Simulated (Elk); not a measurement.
**Mn3ZnC: which magnetic order is lowest**

Aim: find out whether Mn3ZnC carries moments, and which collinear order costs least.

Method: LDA (Perdew-Wang); all-electron APW+lo, Dirac cores, scalar-relativistic bands, in Elk 11.2.3 (patched build).

## 1. Set-up

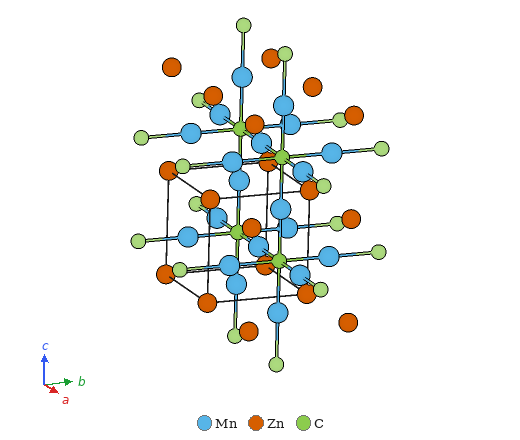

Start, viewed slightly off an axis; manganese blue, zinc orange, carbon green. 2×1×2 cells are drawn. Some periodic images of atoms are drawn too.

The cell comes from a database of computed structures and need not be the stable phase.

## 2. Start 1: ferro +++

The parallel start comes first: it fits the smallest cell, keeps the most symmetry and shows whether parallel moments form.

Moments are seeded by fields in the spheres (the last three columns under atoms), set against the wanted direction and reduced each loop.

elk.in

```
tasks
  0

xctype
  3

rgkmax
  7.0

nempty
  14

swidth
  0.003

reducebf
  0.5

epsengy
  1e-05

maxscl
  100

lmaxi
  3

spinpol
  .true.

sppath
  './'

avec
  7.32370351585 0.00000000000 0.00000000000
  0.00000000000 7.32370351585 0.00000000000
  0.00000000000 0.00000000000 7.32370351585

atoms
  3
  'Mn.in'
  3
  0.0000000000 0.5000000000 0.5000000000   0.000000 0.000000 -0.105000
  0.5000000000 0.5000000000 0.0000000000   0.000000 0.000000 -0.105000
  0.5000000000 0.0000000000 0.5000000000   0.000000 0.000000 -0.105000
  'Zn.in'
  1
  0.0000000000 0.0000000000 0.0000000000   0.000000 0.000000 0.000000
  'C.in'
  1
  0.5000000000 0.5000000000 0.5000000000   0.000000 0.000000 0.000000

ngridk
  6 6 6
```

The run is started by

```console
$ OMP_NUM_THREADS=4 elk
```

Numbers of over 12 decimals in the logs are rounded to 6 here.

What it wrote:

```text
Warning(linengy): could not find 1 linearisation energies in s.c. loop 6
Warning(linengy): could not find 1 linearisation energies in s.c. loop 7
Warning(linengy): could not find 1 linearisation energies in s.c. loop 8
Warning(linengy): could not find 1 linearisation energies in s.c. loop 9
Warning(linengy): could not find 1 linearisation energies in s.c. loop 10
Warning(linengy): could not find 1 linearisation energies in s.c. loop 11
Warning(linengy): could not find 1 linearisation energies in s.c. loop 12
Warning(linengy): could not find 1 linearisation energies in s.c. loop 13
Warning(linengy): could not find 1 linearisation energies in s.c. loop 14
Warning(linengy): could not find 1 linearisation energies in s.c. loop 15
Warning(linengy): could not find 1 linearisation energies in s.c. loop 16
Warning(linengy): could not find 1 linearisation energies in s.c. loop 17
Warning(linengy): could not find 1 linearisation energies in s.c. loop 18
Warning(linengy): could not find 1 linearisation energies in s.c. loop 19
Warning(linengy): could not find 1 linearisation energies in s.c. loop 20
Warning(linengy): could not find 1 linearisation energies in s.c. loop 21
Warning(linengy): could not find 1 linearisation energies in s.c. loop 22
Warning(linengy): could not find 1 linearisation energies in s.c. loop 23
Warning(linengy): could not find 1 linearisation energies in s.c. loop 24
Warning(linengy): could not find 1 linearisation energies in s.c. loop 25
Warning(linengy): could not find 1 linearisation energies in s.c. loop 26

--- INFO.OUT ---
┌─────────────────────────┐
│ Elk code version 11.2.3 │
└─────────────────────────┘

All units are atomic (Hartree, Bohr, etc.)

┌─────────────────────────────────────────────────┐
│ Ground-state run starting from atomic densities │
└─────────────────────────────────────────────────┘

Lattice vectors :
   7.323703516       0.000000000       0.000000000
   0.000000000       7.323703516       0.000000000
   0.000000000       0.000000000       7.323703516

Reciprocal lattice vectors :
  0.8579245860       0.000000000       0.000000000
   0.000000000      0.8579245860       0.000000000
   0.000000000       0.000000000      0.8579245860

Unit cell volume      :    392.8187991
Brillouin zone volume :   0.6314621755

Muffin-tin inner radius fraction :   0.1000000000E-01

Nuclei treated as point charges

Species : 1 (Mn)
 parameters loaded from : Mn.in
 name : manganese
 nuclear charge    :   -25.00000000
 electronic charge :    25.00000000
 atomic mass :    100145.9370
 muffin-tin radius :    2.063915290
 number of radial points in muffin-tin :    497
 inner part over the whole radius :   0.9932012614E-02
 number on inner part of muffin-tin    :    349
 approximate nuclear radius :   0.7074591925E-04
 number of mesh points to nuclear radius :    167
 atomic positions (lattice), magnetic fields (Cartesian) :
  1 :   0.00000000  0.50000000  0.50000000    0.00000000  0.00000000 -0.10500000
  2 :   0.50000000  0.50000000  0.00000000    0.00000000  0.00000000 -0.10500000
  3 :   0.50000000  0.00000000  0.50000000    0.00000000  0.00000000 -0.10500000

Species : 2 (Zn)
 parameters loaded from : Zn.in
 name : zinc
 nuclear charge    :   -30.00000000
 electronic charge :    30.00000000
 atomic mass :    119233.3130
 muffin-tin radius :    2.400000000
 number of radial points in muffin-tin :    497
 inner part over the whole radius :   0.9843840322E-02
 number on inner part of muffin-tin    :    351
 approximate nuclear radius :   0.7484757725E-04
 number of mesh points to nuclear radius :    169
 atomic positions (lattice), magnetic fields (Cartesian) :
  1 :   0.00000000  0.00000000  0.00000000    0.00000000  0.00000000  0.00000000

Species : 3 (C)
 parameters loaded from : C.in
 name : carbon
 nuclear charge    :   -6.000000000
 electronic charge :    6.000000000
 atomic mass :    21894.16674
 muffin-tin radius :    1.547936468
 number of radial points in muffin-tin :    297
 inner part over the whole radius :   0.9664202237E-02
 number on inner part of muffin-tin    :    202
 approximate nuclear radius :   0.4747601631E-04
 number of mesh points to nuclear radius :     84
 atomic positions (lattice), magnetic fields (Cartesian) :
  1 :   0.50000000  0.50000000  0.50000000    0.00000000  0.00000000  0.00000000

Total number of atoms per unit cell :    5
Total muffin-tin volume :    183.9226092
 ratio of muffin-tin to unit cell volume :   0.4682123403

Spin treatment :
 spin-polarised
 global magnetic field (Cartesian) :    0.000000000       0.000000000       0.000000000
 collinear magnetisation in z-direction

Number of Bravais lattice symmetries :   48
Number of crystal symmetries         :   48
Crystal has inversion symmetry
Real symmetric eigensolver will be used

k-point grid :      6     6     6
k-point offset :    0.000000000       0.000000000       0.000000000
k-point set is reduced with full crystal symmetry group
Total number of k-points :       20

Muffin-tin radius times maximum |G+k| :    7.000000000
 using average radius
Maximum |G+k| for APW functions       :    3.451784665
Maximum (1/2)|G+k|²                   :    5.957408686
Maximum |G| for potential and density :    12.00000000
Constant for pseudocharge density :    7
 order of it for each species :   14  14  14
 order of it for pair densities of each species (exact exchange by exxq0 0: 14) :   10  14   4
Radial integration step length :    1

G-vector grid sizes :     28    28    28
Number of G-vectors :    11459

Maximum angular momentum used for
 APW functions            :    8
 outer part of muffin-tin :    6
 inner part of muffin-tin :    3

Total nuclear charge    :   -111.0000000
Total core charge       :    44.00000000
Total valence charge    :    67.00000000
Total excess charge     :    0.000000000
Total electronic charge :    111.0000000

Effective Wigner radius, rₛ :   0.9453520243

Number of empty states         :     70
Total number of valence states :    208
Total number of core states    :     44

Third-order local-orbitals added for an l without core states : T
Total number of local-orbitals :     99

Exchange-correlation functional :      3     0     0
 Perdew-Wang/Ceperley-Alder, Phys. Rev. B 45, 13244 (1992)
 gradient requirement :    0
 local density approximation (LDA)

Smearing type :    3
 Fermi-Dirac
Smearing width :   0.3000000000E-02
Effective electronic temperature (K) :    947.3250744

Mixing type :    3
 Broyden mixing, J. Phys. A: Math. Gen. 17, L317 (1984)

Kohn-Sham potential initialised from atomic data

┌──────────────────────────────┐
│ Self-consistent loop started │
└──────────────────────────────┘

┌─────────────────┐
│ Loop number : 1 │
[...]
atom 1                    :    2.348873869
   atom 2                    :    2.348873869
   atom 3                    :    2.348873869
  species : 2 (Zn)
   atom 1                    :   0.4576977290E-01
  species : 3 (C)
   atom 1                    :  -0.5976505624E-01
 total in muffin-tins        :    7.032626324
 total moment                :    7.316514743

┌─────────────────┐
│ Loop number : 2 │
└─────────────────┘

Energies :
 Fermi                       :     0.220363
 sum of occupied eigenvalues :     -3062.0325496462
 electron kinetic            :      5363.7561043720
 core electron kinetic       :      4794.4503716425
 Coulomb                     :     -10441.614579620
 Coulomb potential           :     -8136.9976790053
 nuclear-nuclear             :     -898.21233269319
 electron-nuclear            :     -10978.879181253
 Hartree                     :      1435.4769343268
 Madelung                    :     -6373.1157401173
 xc potential                :     -288.45759594649
 xc effective B-field        :    -0.319389
 external B-field            :      0.000000
 exchange                    :     -214.55822222170
 correlation                 :     -9.402033
 electron entropic           :    -0.42799202895601E-02
 total energy                :     -5301.8230105890
 (external B-field energy excluded from total)

Density of states at Fermi energy :    140.4647044
 (states/Hartree/unit cell)

Estimated indirect band gap :   0.1276729481E-02
 from k-point 13 to k-point 11
Estimated direct band gap   :   0.4468043133E-02
 at k-point 20

Charges :
 core                        :    44.00000000
 valence                     :    67.00000000
 interstitial                :    7.750029470
 muffin-tins (core leakage)
  species : 1 (Mn)
   atom 1                    :    23.10013946     ( -0.3458345398E-05)
   atom 2                    :    23.10013946     ( -0.3458345398E-05)
   atom 3                    :    23.10013946     ( -0.3458345398E-05)
  species : 2 (Zn)
   atom 1                    :    28.48650100     (  0.8897419202E-04)
  species : 3 (C)
   atom 1                    :    5.463051147     (  0.3214919993E-04)
 total in muffin-tins        :    103.2499705
 total calculated charge     :    110.9995694
 total charge                :    111.0000000
 error                       :   0.4306466071E-03

Moments :
 interstitial                :   0.2816042934
 muffin-tins
  species : 1 (Mn)
   atom 1                    :    2.341455914
   atom 2                    :    2.341455914
   atom 3                    :    2.341455914
  species : 2 (Zn)
   atom 1                    :   0.3538558335E-01
  species : 3 (C)
   atom 1                    :  -0.6290053959E-01
 total in muffin-tins        :    6.996852787
 total moment                :    7.278457080

RMS change in Kohn-Sham potential (target) :   0.4685822222     (  0.1000000000E-05)
Absolute change in total energy (target)   :   0.2725504585     (  0.1000000000E-04)

[... loops 3 to 24 left out ...]

┌──────────────────┐
│ Loop number : 25 │
└──────────────────┘

Energies :
 Fermi                       :     0.315777
 sum of occupied eigenvalues :     -3055.5377023068
 electron kinetic            :      5373.9091778786
 core electron kinetic       :      4795.2590096309
 Coulomb                     :     -10450.286352404
 Coulomb potential           :     -8132.3336190521
 nuclear-nuclear             :     -898.21233269319
 electron-nuclear            :     -11000.785931260
 Hartree                     :      1448.7119115492
 Madelung                    :     -6384.1195428779
 xc potential                :     -296.87048543043
 xc effective B-field        :    -0.242775
 external B-field            :      0.000000
 exchange                    :     -215.05750623630
 correlation                 :     -9.417647
 electron entropic           :    -0.39905722311728E-02
 total energy                :     -5300.8563181348
 (external B-field energy excluded from total)

Density of states at Fermi energy :    138.1539043
 (states/Hartree/unit cell)

Estimated indirect band gap :   0.7819711105E-03
 from k-point 19 to k-point 19
Estimated direct band gap   :   0.7819711105E-03
 at k-point 19

Charges :
 core                        :    44.00000000
 valence                     :    67.00000000
 interstitial                :    7.824855544
 muffin-tins (core leakage)
  species : 1 (Mn)
   atom 1                    :    23.16493351     ( -0.3458354652E-05)
   atom 2                    :    23.16493351     ( -0.3458354652E-05)
   atom 3                    :    23.16493351     ( -0.3458354652E-05)
  species : 2 (Zn)
   atom 1                    :    29.02720775     (  0.8109431187E-04)
  species : 3 (C)
   atom 1                    :    4.653136158     (  0.3229973580E-04)
 total in muffin-tins        :    103.1751445
 total calculated charge     :    110.9996153
 total charge                :    111.0000000
 error                       :   0.3846599360E-03

Moments :
 interstitial                :   0.2960255302
 muffin-tins
  species : 1 (Mn)
   atom 1                    :    2.033407083
   atom 2                    :    2.033407083
   atom 3                    :    2.033407083
  species : 2 (Zn)
   atom 1                    :  -0.4842729756E-01
  species : 3 (C)
   atom 1                    :  -0.1238637739
 total in muffin-tins        :    5.927930177
 total moment                :    6.223955707

RMS change in Kohn-Sham potential (target) :   0.1155491058E-07 (  0.1000000000E-05)
Absolute change in total energy (target)   :   0.6393106560E-05 (  0.1000000000E-04)

Convergence targets achieved

┌──────────────────┐
│ Loop number : 26 │
└──────────────────┘

Energies :
 Fermi                       :     0.315777
 sum of occupied eigenvalues :     -3055.5376990124
 electron kinetic            :      5373.9091825328
 core electron kinetic       :      4795.2590118906
 Coulomb                     :     -10450.286353146
 Coulomb potential           :     -8132.3336172472
 nuclear-nuclear             :     -898.21233269319
 electron-nuclear            :     -11000.785934561
 Hartree                     :      1448.7119141082
 Madelung                    :     -6384.1195445224
 xc potential                :     -296.87048817268
 xc effective B-field        :    -0.242776
 external B-field            :      0.000000
 exchange                    :     -215.05750686729
 correlation                 :     -9.417647
 electron entropic           :    -0.39905589201449E-02
 total energy                :     -5300.8563147740
 (external B-field energy excluded from total)

Density of states at Fermi energy :    138.1533429
 (states/Hartree/unit cell)

Estimated indirect band gap :   0.7819499979E-03
 from k-point 19 to k-point 19
Estimated direct band gap   :   0.7819499979E-03
 at k-point 19

Charges :
 core                        :    44.00000000
 valence                     :    67.00000000
 interstitial                :    7.824855335
 muffin-tins (core leakage)
  species : 1 (Mn)
   atom 1                    :    23.16493354     ( -0.3458353525E-05)
   atom 2                    :    23.16493354     ( -0.3458353525E-05)
   atom 3                    :    23.16493354     ( -0.3458353525E-05)
  species : 2 (Zn)
   atom 1                    :    29.02720786     (  0.8109431199E-04)
  species : 3 (C)
   atom 1                    :    4.653136190     (  0.3229973450E-04)
 total in muffin-tins        :    103.1751447
 total calculated charge     :    110.9996153
 total charge                :    111.0000000
 error                       :   0.3846599280E-03

Moments :
 interstitial                :   0.2960260143
 muffin-tins
  species : 1 (Mn)
   atom 1                    :    2.033410706
   atom 2                    :    2.033410706
   atom 3                    :    2.033410706
  species : 2 (Zn)
   atom 1                    :  -0.4842751253E-01
  species : 3 (C)
   atom 1                    :  -0.1238641931
 total in muffin-tins        :    5.927940412
 total moment                :    6.223966426

┌──────────────────────────────┐
│ Self-consistent loop stopped │
└──────────────────────────────┘

Wrote STATE.OUT
```

Elapsed: 99 s, on 4 threads of Arm Neoverse V2, shared host; peak memory 0.29 GiB; 6.3 min of CPU time.

Spin moment in the muffin-tin sphere by atom:

| atom | spin moment in the muffin-tin sphere (μB) |
| --- | --- |
| Mn1 | 2.03 |
| Mn2 | 2.03 |
| Mn3 | 2.03 |
| Zn4 | -0.05 |
| C5 | -0.12 |

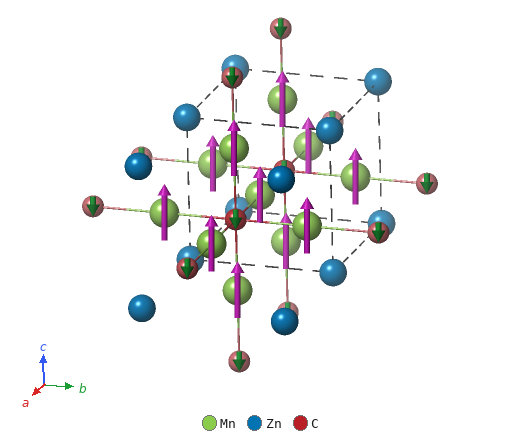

Spin moment in the muffin-tin sphere as arrows, the longest 2.03 μB. Up and down stand for the sign. Arrows give size and sign along the axis of quantisation, drawn up and down the page. Each arrow also spans its atom, so small moments look longer than they are. The two directions have two colours. 2×1×1 cells are drawn. Some periodic images of atoms are drawn too.

Numbers from this step:

- density of states at the Fermi level: 5.077 states/eV/cell
- moment between the spheres: 0.2960 μB
- magnetization: 6.224 μB
- final state: ferromagnetic

After 26 cycles the largest moment stands at 2.03 μB.

[end of part 1 of 2]

[Logs and program files are shortened in this print: banners, set-up blocks, solver, clock and traceback lines can be left out without a mark of their own.]

[Logs are printed without paths, hosts, clocks, repeated set-up lines and the standing remarks that a program may print on its own settings, such as how far it seeks lower states.]

[Hosts, paths, dates, database ids (printed as entryN), source tags and the programs' standing remarks are cut or masked in the printed files.]

[Where a cell is said to come from a database of computed structures, the database is the Materials Project.]
